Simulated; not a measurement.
System: Co2Ge.

Input file:

```
crystal:
  lattice:
    - [4.0838347441, 0.0, 0.0]
    - [-2.0419173721, 3.5367046333, 0.0]
    - [0.0, 0.0, 5.1134082655]
  atoms:
    - { symbol: Ge, position: [0.6666666667, 0.3333333333, 0.75] }
    - { symbol: Ge, position: [0.3333333333, 0.6666666667, 0.25] }
    - { symbol: Co, position: [0.3333333333, 0.6666666667, 0.75], spin: 2.0 }
    - { symbol: Co, position: [0.0, 0.0, 0.0], spin: 2.0 }
    - { symbol: Co, position: [0.0, 0.0, 0.5], spin: 2.0 }
    - { symbol: Co, position: [0.6666666667, 0.3333333333, 0.25], spin: 2.0 }
hamiltonian:
  xc: lda
  pseudopotentials: { kind: paw }
magnetization:
  spin_polarized: true
kpoints:
  mp_grid: { grid: [8, 8, 6] }
scf:
  occupations: { method: fermi_dirac, width: 0.05 }
output:
  forces: true
  stress: true
  eigenvalues: true
  write_density: true
  write_potential: true
  elf: true
  volumetric_format: npy
```

Run with:

```sh
dft run input.yaml --threads 2 --pin off --max-ram 5632MiB --backend cpu --events-out ev --progress --plain --runs-dir out
```

Below, planes, directions and counts refer to the conventional cell (a = 4.08 Å, b = 4.08 Å, c = 5.11 Å, α = 90.00°, β = 90.00°, γ = 120.00°).

Space group P6₃/mmc; a structure from a database of computed crystals, not necessarily the ambient phase; computed pressure about −24 GPa in this cell; the program warned that a starting moment wasn't kept; spin-polarised, but the moments vanished.

Level of theory: Kohn-Sham DFT of a periodic cell, LDA, built-in PAW.

### Predict the valence pseudo-density and electron localisation function between the atoms.

Co–Ge (2.36 Å): ρ at the midpoint is about 0.46 e/Å³; the ELF is about 0.40 at the midpoint.
Co–Co (2.56 Å): ρ is about 0.3 e/Å³ halfway; the ELF is about 0.30 at the midpoint (no shared electron pair shows on this line).
Co–Ge (2.56 Å): the density is about 0.37 e/Å³ at the midpoint, with its minimum of 0.3 e/Å³ about 1.4 Å from Co; the ELF is about 0.35 at the midpoint.
Co–Co (2.68 Å): ρ at the midpoint is about 0.26 e/Å³; the ELF is about 0.30 at the midpoint: no localised pair shows between them.

### Metal or insulator at this level of theory?

It is metallic or semimetallic at this level of theory: no gap opens.

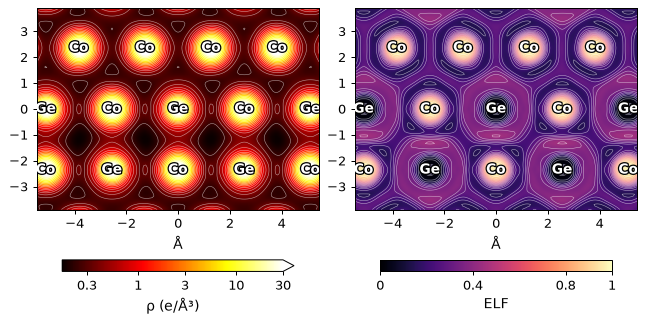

Computed valence pseudo-density and electron localisation function on the (110) plane of the conventional cell, in this order. 

Core electrons are frozen (PAW), and the valence fields are smoothed inside the atomic spheres.
